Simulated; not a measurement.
# Na2WO4 (Fd-3m): H_i (bond centre, by O), q = −1

One charge state (−1) of a hydrogen interstitial in Na2WO4 (Fd-3m), run in a cell of 56 host atoms with 1 H put in.

Main program and level: unnamed code; plane-wave PAW DFT, PBEsol and r2SCAN; relaxation and single points of a defect supercell at fixed charge in a uniform background.

## Step 1: Starting point

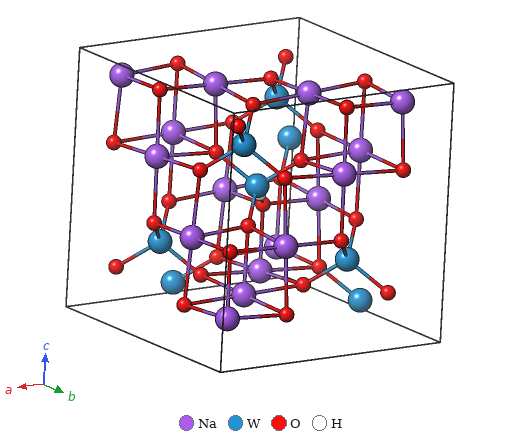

The starting structure, seen from a free direction (sodium purple, tungsten blue, oxygen red, hydrogen white).

The cell holds 57 atoms: 16 Na, 8 W, 32 O and 1 H. Its edges and angles: a = 9.109 Å, b = 9.109 Å, c = 9.109 Å, α = 90.0°, β = 90.0°, γ = 90.0°. It derives from Na2WO4 (space group Fd-3m). Nearest the centre at fractional (0.443, 0.443, 0.443): H57 at 0.00 Å, O53 at 0.89 Å, W24 at 0.90 Å, O52 at 2.25 Å, O47 at 2.25 Å, O42 at 2.25 Å, Na9 at 3.03 Å, Na1 at 3.03 Å. The cell carries charge −1.

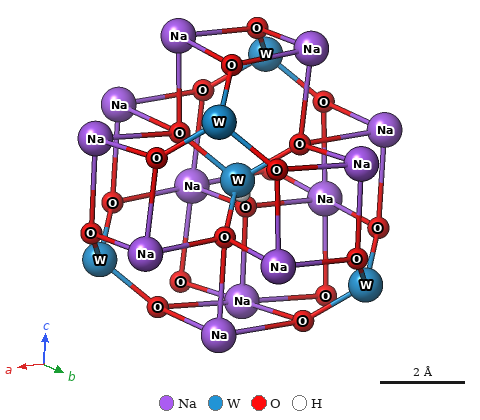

The atoms within 5 Å of the centre.

Screening for the image-charge correction: ε∞ = 2.87, ε0 = 6.09, from a response run on this crystal (DFPT, PBEsol) at that run's own cell.

The cell's shortest repeat is 9.1 Å.

## Step 2: Geometry, PBEsol

Each atom starts 0.05 Å or so off its site in a random direction: a symmetric start keeps its symmetry, and would miss off-centre moves and Jahn–Teller distortions. Forces are taken at one point at (¼, ¼, ¼). The cell holds 1 electron more than the neutral one, with a uniform background that keeps it neutral on the whole.

Contents of qm1.relax/input.yaml:

```yaml
crystal:
  lattice:
    - [9.1091061, 0.0, 0.0]
    - [0.0, 9.1091061, 0.0]
    - [0.0, 0.0, 9.1091061]
  atoms:
    - { symbol: Na, position: [0.125, 0.375, 0.375] }
    - { symbol: Na, position: [0.125, 0.875, 0.875] }
    - { symbol: Na, position: [0.625, 0.375, 0.875] }
    - { symbol: Na, position: [0.625, 0.875, 0.375] }
    - { symbol: Na, position: [0.375, 0.125, 0.375] }
    - { symbol: Na, position: [0.375, 0.625, 0.875] }
    - { symbol: Na, position: [0.875, 0.125, 0.875] }
    - { symbol: Na, position: [0.875, 0.625, 0.375] }
    - { symbol: Na, position: [0.375, 0.375, 0.125] }
    - { symbol: Na, position: [0.375, 0.875, 0.625] }
    - { symbol: Na, position: [0.875, 0.375, 0.625] }
    - { symbol: Na, position: [0.875, 0.875, 0.125] }
    - { symbol: Na, position: [0.125, 0.125, 0.125] }
    - { symbol: Na, position: [0.125, 0.625, 0.625] }
    - { symbol: Na, position: [0.625, 0.125, 0.625] }
    - { symbol: Na, position: [0.625, 0.625, 0.125] }
    - { symbol: W, position: [0.25, 0.25, 0.75] }
    - { symbol: W, position: [0.25, 0.75, 0.25] }
    - { symbol: W, position: [0.75, 0.25, 0.25] }
    - { symbol: W, position: [0.75, 0.75, 0.75] }
    - { symbol: W, position: [0.0, 0.0, 0.5] }
    - { symbol: W, position: [0.0, 0.5, 0.0] }
    - { symbol: W, position: [0.5, 0.0, 0.0] }
    - { symbol: W, position: [0.5, 0.5, 0.5] }
    - { symbol: O, position: [0.36328797, 0.13671203, 0.63671203] }
    - { symbol: O, position: [0.36328797, 0.63671203, 0.13671203] }
    - { symbol: O, position: [0.86328797, 0.13671203, 0.13671203] }
    - { symbol: O, position: [0.86328797, 0.63671203, 0.63671203] }
    - { symbol: O, position: [0.13671203, 0.36328797, 0.63671203] }
    - { symbol: O, position: [0.13671203, 0.86328797, 0.13671203] }
    - { symbol: O, position: [0.63671203, 0.36328797, 0.13671203] }
    - { symbol: O, position: [0.63671203, 0.86328797, 0.63671203] }
    - { symbol: O, position: [0.13671203, 0.13671203, 0.86328797] }
    - { symbol: O, position: [0.13671203, 0.63671203, 0.36328797] }
    - { symbol: O, position: [0.63671203, 0.13671203, 0.36328797] }
    - { symbol: O, position: [0.63671203, 0.63671203, 0.86328797] }
    - { symbol: O, position: [0.36328797, 0.36328797, 0.86328797] }
    - { symbol: O, position: [0.36328797, 0.86328797, 0.36328797] }
    - { symbol: O, position: [0.86328797, 0.36328797, 0.36328797] }
    - { symbol: O, position: [0.86328797, 0.86328797, 0.86328797] }
    - { symbol: O, position: [0.38671203, 0.11328797, 0.11328797] }
    - { symbol: O, position: [0.38671203, 0.61328797, 0.61328797] }
    - { symbol: O, position: [0.88671203, 0.11328797, 0.61328797] }
    - { symbol: O, position: [0.88671203, 0.61328797, 0.11328797] }
    - { symbol: O, position: [0.11328797, 0.38671203, 0.11328797] }
    - { symbol: O, position: [0.11328797, 0.88671203, 0.61328797] }
    - { symbol: O, position: [0.61328797, 0.38671203, 0.61328797] }
    - { symbol: O, position: [0.61328797, 0.88671203, 0.11328797] }
    - { symbol: O, position: [0.11328797, 0.11328797, 0.38671203] }
    - { symbol: O, position: [0.11328797, 0.61328797, 0.88671203] }
    - { symbol: O, position: [0.61328797, 0.11328797, 0.88671203] }
    - { symbol: O, position: [0.61328797, 0.61328797, 0.38671203] }
    - { symbol: O, position: [0.38671203, 0.38671203, 0.38671203] }
    - { symbol: O, position: [0.38671203, 0.88671203, 0.88671203] }
    - { symbol: O, position: [0.88671203, 0.38671203, 0.88671203] }
    - { symbol: O, position: [0.88671203, 0.88671203, 0.38671203] }
    - { symbol: H, position: [0.442943, 0.442943, 0.442943] }
  host:
    repeats: [1, 1, 1]
    atoms:
      - { symbol: Na, position: [0.125, 0.375, 0.375] }
      - { symbol: Na, position: [0.125, 0.875, 0.875] }
      # ... 54 more atoms of the perfect host
total_charge: -1
basis:
  ecutwfc: 420
  xc_grid: 2
hamiltonian:
  xc: pbesol
kpoints:
  mp_grid: { grid: [1, 1, 1], shift: [0.25, 0.25, 0.25] }
scf:
  occupations: { method: fixed }
  max_iter: 100
output:
  forces: true
  charged_corrections:
    epsilon: 2.87
    static_epsilon: 6.09
    defect_position: [0.442943, 0.442943, 0.442943]
relax:
  f_tol: 0.02
  max_steps: 80
  random_displacement: { amplitude: 0.05, seed: 2721 }
checkpoint:
  write: "../qm1.relax.run"
  compress: false
  write_wavefunctions: true
  write_every: 100000
```

Command:

```sh
dft run input.yaml --threads 4 --pin off --max-ram 7536MiB --backend cpu --events-out ev --progress --plain --runs-dir out
```

Numbers of over 12 decimals in the logs are rounded to 6 here.

What it wrote:

```text
[... repeated set-up lines and file paths are left out, and long positions are rounded to six places ...]
Engine: dft, aarch64-unknown-linux-gnu
Pseudopotentials: kind: paw
Pseudopotential: Na, paw, valence charge 9, recommended cutoff 420 eV (normal), Na.paw
Pseudopotential: W, paw, valence charge 14, recommended cutoff 420 eV (normal), W.paw
Pseudopotential: O, paw, valence charge 6, recommended cutoff 420 eV (normal), O.paw
Pseudopotential: H, paw, valence charge 1, recommended cutoff 420 eV (normal), H.paw
Functional definition: PBEsol
  exchange = pbesol_x
  correlation = pbesol_c
Crystal: 57 atoms, lattice volume = 755.835 Å³
Basis set: ecut = 420 eV, 14771 PW (Γ), exchange–correlation on 128×128×128 points (8 copies of the dense FFT grid, shifted against one another)
Bands: 282, of which v1, the nominal top of the filled ones, is band 225 counted from 1 (224 counted from 0)
Symmetry: 1 space group operations
k-points: 1
Non-local potential: Na, projectors of the file, l = 0: 3, l = 1: 2, l = 2: 1
Non-local potential: W, projectors of the file, l = 0: 3, l = 1: 2, l = 2: 2, l = 3: 1
Non-local potential: O, projectors of the file, l = 0: 2, l = 1: 2, l = 2: 1
Non-local potential: H, projectors of the file, l = 0: 2, l = 1: 1
PAW form: soft (Blöchl's): semilocal exchange-correlation on the pseudo side does not see the compensation charge
PAW frozen core: Na, regenerated for the run's functional, and the local potential with it (the file was generated under x = pbe(κ = 0.804, μ = 0.219515), c = pbe(β = 0.066725))
PAW frozen core: W, regenerated for the run's functional, and the local potential with it (the file was generated under x = pbe(κ = 0.804, μ = 0.219515), c = pbe(β = 0.066725))
PAW frozen core: O, regenerated for the run's functional, and the local potential with it (the file was generated under x = pbe(κ = 0.804, μ = 0.219515), c = pbe(β = 0.066725))
PAW one-centre angular grid: Na, 110 points (default); XC on 64 Gauss nodes
PAW one-centre angular grid: W, 590 points (default); XC on 64 Gauss nodes
PAW one-centre angular grid: O, 110 points (default); XC on 64 Gauss nodes
PAW one-centre angular grid: H, 110 points (default); XC on 64 Gauss nodes
Initial density: superposition of atomic densities (neutral atoms scaled as one to the charged cell's electrons: chi_scale 0, normalization atom), corrected by the library's trained network
Initial wavefunctions: pseudopotential atomic-orbital guess
Functional: x = pbesol(κ = 0.804, μ = 0.123457), c = pbesol(β = 0.046)
SCF iter   1: F=—  HF=-123635.328402 eV  |F-HF|=—  |Δ(HF+E_count)|=         —  Δρ=3.49e-2  dr2=1.09e1  ethr=1.77e-3  ⟨swp⟩=5.0  Hψ=1023  notcnv=0  defer=54
preconditioner: auto → Resta (q_TF=auto, 2.502 Å⁻¹)  ε∞=3.5  [insulator: Δε(μ)=0.191 eV  Ē_g=16.200 eV  n_scr=202 (ndim 8)  ℏωp=25.4 eV  f_vac=0.052  ε∞_Penn≈3.5]
SCF iter   2: F=—  HF=-123635.143219 eV  |F-HF|=—  |Δ(HF+E_count)|=   1.85e-1  Δρ=2.74e-2  dr2=1.53e1  ethr=1.77e-3  ⟨swp⟩=3.0  Hψ=530  notcnv=0  defer=46
SCF iter   3: F=—  HF=-123633.694585 eV  |F-HF|=—  |Δ(HF+E_count)|=    1.45e0  Δρ=1.12e-2  dr2=9.90e-1  ethr=1.77e-3  ⟨swp⟩=2.0  Hψ=410  notcnv=0  defer=46
SCF iter   4: F=—  HF=-123633.556783 eV  |F-HF|=—  |Δ(HF+E_count)|=   1.38e-1  Δρ=7.15e-3  dr2=4.28e-1  ethr=2.20e-4  ⟨swp⟩=2.0  Hψ=371  notcnv=0  defer=55
SCF iter   5: F=—  HF=-123633.609378 eV  |F-HF|=—  |Δ(HF+E_count)|=   5.26e-2  Δρ=1.12e-2  dr2=1.64e0  ethr=9.51e-5  ⟨swp⟩=4.0  Hψ=750  notcnv=0  defer=55  recentre
SCF iter   6: F=—  HF=-123633.521830 eV  |F-HF|=—  |Δ(HF+E_count)|=   8.75e-2  Δρ=1.04e-2  dr2=1.87e0  ethr=9.51e-5  ⟨swp⟩=3.0  Hψ=335  notcnv=0  defer=55
SCF iter   7: F=—  HF=-123633.509678 eV  |F-HF|=—  |Δ(HF+E_count)|=   1.22e-2  Δρ=4.50e-3  dr2=2.75e-1  ethr=9.51e-5  ⟨swp⟩=2.0  Hψ=302  notcnv=0  defer=55
SCF iter   8: F=—  HF=-123633.499845 eV  |F-HF|=—  |Δ(HF+E_count)|=   9.83e-3  Δρ=2.81e-3  dr2=1.17e-1  ethr=6.12e-5  ⟨swp⟩=2.0  Hψ=241  notcnv=0  defer=48
SCF iter   9: F=—  HF=-123633.495479 eV  |F-HF|=—  |Δ(HF+E_count)|=   4.37e-3  Δρ=1.62e-3  dr2=2.48e-2  ethr=2.61e-5  ⟨swp⟩=2.0  Hψ=243  notcnv=0  defer=44
SCF iter  10: F=—  HF=-123633.494004 eV  |F-HF|=—  |Δ(HF+E_count)|=   1.47e-3  Δρ=1.04e-3  dr2=1.62e-2  ethr=5.52e-6  ⟨swp⟩=2.0  Hψ=244  notcnv=0  defer=47
SCF iter  11: F=—  HF=-123633.493431 eV  |F-HF|=—  |Δ(HF+E_count)|=   5.74e-4  Δρ=4.93e-4  dr2=4.09e-3  ethr=3.60e-6  ⟨swp⟩=2.0  Hψ=241  notcnv=0  defer=42
SCF iter  12: F=—  HF=-123633.500744 eV  |F-HF|=—  |Δ(HF+E_count)|=   7.31e-3  Δρ=2.46e-4  dr2=6.30e-4  ethr=9.09e-7  ⟨swp⟩=1.0  Hψ=282  notcnv=0  defer=42
SCF iter  13: F=—  HF=-123633.500744 eV  |F-HF|=—  |Δ(HF+E_count)|=   5.82e-7  Δρ=1.51e-4  dr2=2.44e-4  ethr=1.40e-7  ⟨swp⟩=2.0  Hψ=241  notcnv=0  defer=42
SCF iter  14: F=—  HF=-123633.500741 eV  |F-HF|=—  |Δ(HF+E_count)|=   3.00e-6  Δρ=4.74e-5  dr2=2.55e-5  ethr=5.43e-8  ⟨swp⟩=2.0  Hψ=241  notcnv=0  defer=42
SCF iter  15: F=-123633.500740 eV  HF=-123633.500742 eV  |F-HF|=1.77e-6  |Δ(HF+E_count)|=   1.36e-6  Δρ=2.11e-5  dr2=5.82e-6  ethr=2.22e-9  ⟨swp⟩=4.0  Hψ=737  notcnv=0
SCF 1 converged in 15 iterations: F = -123633.500740 eV  dr2 = 5.82e-6
  greatest PAW one-centre occupation: 1.000 electrons in one spin orbital (limit 2), on the W atom at site 18 (counted from 0), in its partial waves of l = 0
relax step   1: F+E_penalty+E_count = -123633.50074040 eV  Δ(F+E_penalty+E_count) = +0.000e0 eV  max|allowed force component| = 5.864e1 eV/Å  Δτ_max = 0.0000 Å  (15 SCF iters, dr2 threshold 1.00e-5 eV, accepted)
[... the SCF cycles and remarks between the steps are left out from here to the last step ...]
relax step   2: F+E_penalty+E_count = -123650.71505740 eV  Δ(F+E_penalty+E_count) = -1.721e1 eV  max|allowed force component| = 1.312e1 eV/Å  Δτ_max = 0.1948 Å  (13 SCF iters, dr2 threshold 1.00e-4 eV, accepted)
relax step   3: F+E_penalty+E_count = -123655.40890821 eV  Δ(F+E_penalty+E_count) = -4.694e0 eV  max|allowed force component| = 6.976e0 eV/Å  Δτ_max = 0.1945 Å  (7 SCF iters, dr2 threshold 1.00e-4 eV, accepted)
relax step   4: F+E_penalty+E_count = -123657.49430810 eV  Δ(F+E_penalty+E_count) = -2.085e0 eV  max|allowed force component| = 2.612e0 eV/Å  Δτ_max = 0.1954 Å  (7 SCF iters, dr2 threshold 1.00e-4 eV, accepted)
relax step   5: F+E_penalty+E_count = -123658.27531876 eV  Δ(F+E_penalty+E_count) = -7.810e-1 eV  max|allowed force component| = 1.059e0 eV/Å  Δτ_max = 0.2000 Å  (7 SCF iters, dr2 threshold 1.00e-4 eV, accepted)
relax step   6: F+E_penalty+E_count = -123658.42871576 eV  Δ(F+E_penalty+E_count) = -1.534e-1 eV  max|allowed force component| = 1.037e0 eV/Å  Δτ_max = 0.1665 Å  (7 SCF iters, dr2 threshold 1.00e-4 eV, accepted)
relax step   7: F+E_penalty+E_count = -123658.48642570 eV  Δ(F+E_penalty+E_count) = -5.771e-2 eV  max|allowed force component| = 6.836e-1 eV/Å  Δτ_max = 0.0444 Å  (5 SCF iters, dr2 threshold 1.00e-4 eV, accepted)
relax step   8: F+E_penalty+E_count = -123658.48905091 eV  Δ(F+E_penalty+E_count) = -2.625e-3 eV  max|allowed force component| = 4.553e-1 eV/Å  Δτ_max = 0.0798 Å  (6 SCF iters, dr2 threshold 1.00e-4 eV, accepted)
relax step   9: F+E_penalty+E_count = -123658.51997885 eV  Δ(F+E_penalty+E_count) = -3.093e-2 eV  max|allowed force component| = 5.035e-2 eV/Å  Δτ_max = 0.0623 Å  (5 SCF iters, dr2 threshold 9.02e-5 eV, accepted)
relax step  10: F+E_penalty+E_count = -123658.51998488 eV  Δ(F+E_penalty+E_count) = -6.025e-6 eV  max|allowed force component| = 5.033e-2 eV/Å  Δτ_max = 0.0000 Å  (5 SCF iters, accepted)
SCF iter   1: F=—  HF=-123658.514635 eV  |F-HF|=—  |Δ(HF+E_count)|=         —  Δρ=9.68e-4  dr2=3.30e-3  ethr=1.00e-5  ⟨swp⟩=5.0  Hψ=498  notcnv=0  defer=55
SCF iter   2: F=—  HF=-123658.514159 eV  |F-HF|=—  |Δ(HF+E_count)|=   4.76e-4  Δρ=5.27e-4  dr2=9.45e-4  ethr=7.33e-7  ⟨swp⟩=2.0  Hψ=332  notcnv=0  defer=55
SCF iter   3: F=—  HF=-123658.514034 eV  |F-HF|=—  |Δ(HF+E_count)|=   1.25e-4  Δρ=2.81e-4  dr2=5.32e-4  ethr=2.10e-7  ⟨swp⟩=2.0  Hψ=361  notcnv=0  defer=50
SCF iter   4: F=—  HF=-123658.513941 eV  |F-HF|=—  |Δ(HF+E_count)|=   9.32e-5  Δρ=3.55e-5  dr2=7.79e-6  ethr=1.18e-7  ⟨swp⟩=2.0  Hψ=328  notcnv=0  defer=50
SCF iter   5: F=—  HF=-123658.521268 eV  |F-HF|=—  |Δ(HF+E_count)|=   7.33e-3  Δρ=3.51e-5  dr2=7.86e-6  ethr=1.73e-9  ⟨swp⟩=3.0  Hψ=483  notcnv=0  defer=50
SCF iter   6: F=—  HF=-123658.521268 eV  |F-HF|=—  |Δ(HF+E_count)|=   1.76e-7  Δρ=1.27e-5  dr2=1.11e-6  ethr=1.73e-9  ⟨swp⟩=2.0  Hψ=357  notcnv=0  defer=50
SCF iter   7: F=—  HF=-123658.521269 eV  |F-HF|=—  |Δ(HF+E_count)|=   6.91e-7  Δρ=6.67e-6  dr2=3.48e-7  ethr=2.48e-10  ⟨swp⟩=2.0  Hψ=409  notcnv=0  defer=50
SCF iter   8: F=-123658.521268 eV  HF=-123658.521269 eV  |F-HF|=5.84e-8  |Δ(HF+E_count)|=   4.12e-8  Δρ=3.19e-6  dr2=7.28e-8  ethr=2.22e-11  ⟨swp⟩=3.0  Hψ=1007  notcnv=0
SCF 11 converged in 8 iterations: F = -123658.521268 eV  dr2 = 7.28e-8
relax step  11: F+E_penalty+E_count = -123658.52126848 eV  Δ(F+E_penalty+E_count) = -1.284e-3 eV  max|allowed force component| = 5.694e-3 eV/Å  Δτ_max = 0.0331 Å  (8 SCF iters, accepted)
NSCF: frozen V_eff on 1 k-points
the band table was solved once a step of the walk had ended and its energy, with any forces and stress, was formed, with the checks that follow a solve (1121 applications of the Hamiltonian). They found nothing against the state; [...]
SCF converged after 8 iterations
Free energy (F): -123658.521268 eV
Harris-Foulkes:  -123658.521269 eV  (|F-HF|=5.84e-8)
Internal energy: -123658.521268 eV  (E = F + TS)
E sigma→0 (E₀):  -123658.521268 eV
Fermi energy:    6.802634 eV
--- Per-component energies (eV) ---
  E_band       = -5784.782590
  E_kinetic    = 11125.731126
  E_local      = -40316.777658  (includes V_loc(G=0)·N_el)
  E_nonlocal   = 3428.545452
  E_hartree    = 14222.051827
  E_xc         = -5069.105671
  E_vxc        = -5694.497678  (∫ρ·V_xc dr)
  E_paw        = -76413.652879  (= ΣΔE_a)
  E_vpaw       = -2771.965633  (= ΣTr[D̂ρ^β])
  E_aug_tail   = 0.077627  (compensation charges beyond the density's cutoff)
  E_ewald      = -30639.169744
  E_core_change = 3.778651  (= ΣΔE_core)
  E_smearing   = -0.000000  (= −TS)
  E_closure    = -0.000000  (closes the sum)
  E_deformation_potential = -14.278557  (in the stress; not in F)
  Σ components = -123658.521268   (vs F -123658.521268, Δ=0.00e0)
--- Forces (eV/Å), atoms counted from 1 ---
  atom   1  Na     0.00278874     0.00047469     0.00174630
  atom   2  Na    -0.00080192     0.00053749    -0.00111808
  [... 2 atoms left out ...]
  atom   5  Na     0.00100798     0.00313062     0.00090049
  [... 3 atoms left out ...]
  atom   9  Na     0.00045783    -0.00039439     0.00136647
  [... 14 atoms left out ...]
  atom  24  W     -0.00036729     0.00036735    -0.00028536
  [... 4 atoms left out ...]
  atom  29  O      0.00057169     0.00262551    -0.00159607
  [... 12 atoms left out ...]
  atom  42  O      0.00569430    -0.00517847    -0.00494083
  [... 4 atoms left out ...]
  atom  47  O     -0.00497519     0.00381774    -0.00531210
  [... 4 atoms left out ...]
  atom  52  O     -0.00497710    -0.00518133     0.00378224
  atom  53  O     -0.00246232    -0.00307076    -0.00381590
  [... 3 atoms left out ...]
  atom  57  H     -0.00483672    -0.00123421    -0.00203649
  max |Σ_I F_I| component: 5.31e-5 eV/Å
--- Charged-cell corrections in eV (Makov–Payne, q = -1.000 e, ε = 6.090) ---
  F (periodic)     = -123658.521268  (uncorrected; the corrections below are reported, never added to it)
  E_corr1          = +0.368242  (monopole, q²α_M/2εL)
  F Makov-Payne    = -123658.153026  (F + E_corr1; no measured alignment; for a localised charge, not one spread in a band: unchecked)
  no potential alignment in this run, which stands beside a crystal: run the host's input off dft write-host-input, and read the two finished runs by dft place-levels (neither reads a slab, a wire or a sheet, whose cell leaves a vacuum)
--- Band table (eV) ---
  k-point 0: bands = ["-68.5850", "-68.5845", "-68.5839", "-68.5565", [... 274 left out ...] "14.7635", "14.7638", "14.8283", "14.8353"]
--- Relaxed structure (11 steps of the walk, 11 accepted, 0 SCFs on fresh bases) ---
  F+E_penalty+E_count = -123658.52126848 eV   max|allowed force component| = 5.694e-3 eV/Å
  atoms:
    - { symbol: Na, position: [0.117083, 0.371829, 0.371582] }
    - { symbol: Na, position: [0.121889, 0.873463, 0.873339] }
    [... 2 atoms left out ...]
    - { symbol: Na, position: [0.371683, 0.116979, 0.371551] }
    [... 3 atoms left out ...]
    - { symbol: Na, position: [0.371751, 0.371816, 0.116959] }
    [... 14 atoms left out ...]
    - { symbol: W, position: [0.554191, 0.554191, 0.554045] }
    [... 4 atoms left out ...]
    - { symbol: O, position: [0.135940, 0.363574, 0.637637] }
    [... 12 atoms left out ...]
    - { symbol: O, position: [0.388677, 0.627813, 0.627664] }
    [... 4 atoms left out ...]
    - { symbol: O, position: [0.627842, 0.388709, 0.627698] }
    [... 4 atoms left out ...]
    - { symbol: O, position: [0.627839, 0.627838, 0.388560] }
    - { symbol: O, position: [0.347457, 0.347427, 0.347373] }
    [... 3 atoms left out ...]
    - { symbol: H, position: [0.409849, 0.408937, 0.409100] }
```

Wall time 91 s (4 threads of Arm Neoverse V2, shared host); peak memory 1.5 GiB; 5.7 min of CPU time.

Relaxation path:

```csv
step,energy less that of the first step (eV),largest force component (eV/Å)
1,0.0000,58.6399
2,-17.2143,13.1186
3,-21.9082,6.9755
4,-23.9936,2.6120
5,-24.7746,1.0589
6,-24.9280,1.0365
7,-24.9857,0.6836
8,-24.9883,0.4553
9,-25.0192,0.0504
10,-25.0192,0.0503
11,-25.0205,0.0057
```

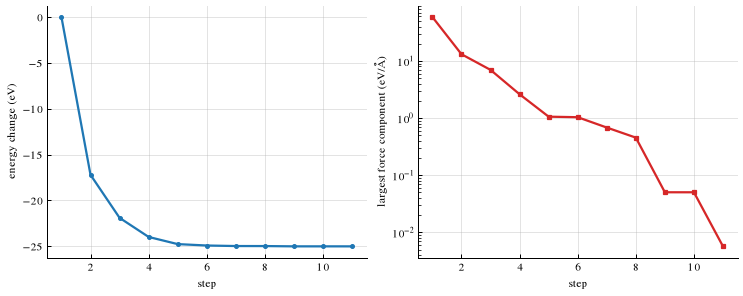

Energy and largest force along the relaxation.

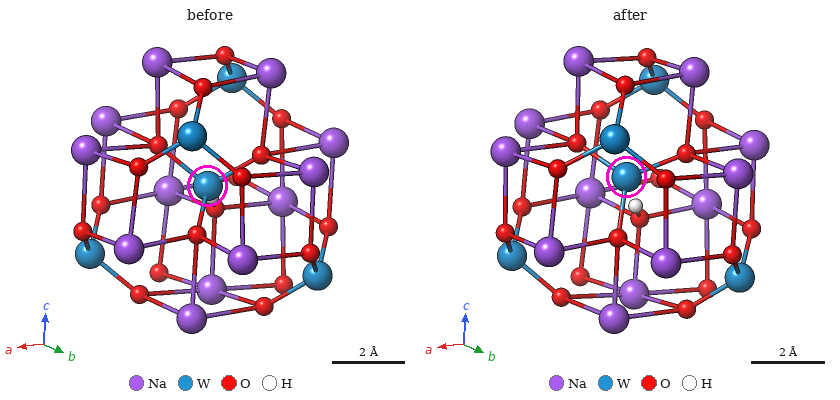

Before and after: the atoms that start within 5 Å of the centre. W24, which moves most, is ringed if it is among them.

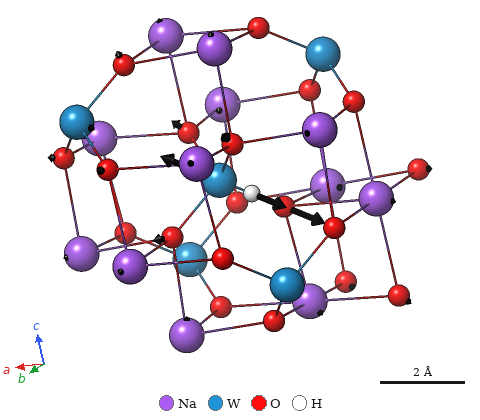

Displacements in the relaxation from the typed sites near the centre, exaggerated; the longest in the cell stands for 0.85 Å.

The atoms that moved most (Å, from the sites as typed, ahead of the random displacement):

```csv
atom,dx,dy,dz,length
W24,0.493,0.493,0.493,0.854
O53,-0.358,-0.358,-0.357,0.620
H57,-0.302,-0.310,-0.307,0.531
O47,0.132,0.018,0.132,0.188
O52,0.132,0.132,0.018,0.188
O42,0.017,0.132,0.132,0.187
O28,0.111,0.020,0.020,0.114
O32,0.021,0.110,0.020,0.114
```

The largest force component ends at 0.0057 eV/Å, within the tolerance of 0.02 eV/Å. The energy fell by 25.02 eV, counted from the randomly displaced start.

Neighbours of H57 at the end:

```csv
atom,distance (Å)
O53,0.976
W24,2.285
Na5,2.704
Na9,2.705
Na1,2.710
O47,2.818
O52,2.820
O42,2.824
```

[end of part 1 of 2]

[Logs are printed without paths, hosts, clocks, repeated set-up lines and the standing remarks that a program may print on its own settings, such as how far it seeks lower states.]

[Hosts, paths, dates, database ids (printed as entryN), source tags and the programs' standing remarks are cut or masked in the printed files.]

[A defect's name tells the site on which it was built; relaxed atoms can leave that site.]

[For some hosts the program warned that the k-mesh of the response run may be too coarse for force constants and the static dielectric constant; such warnings are not shown here.]
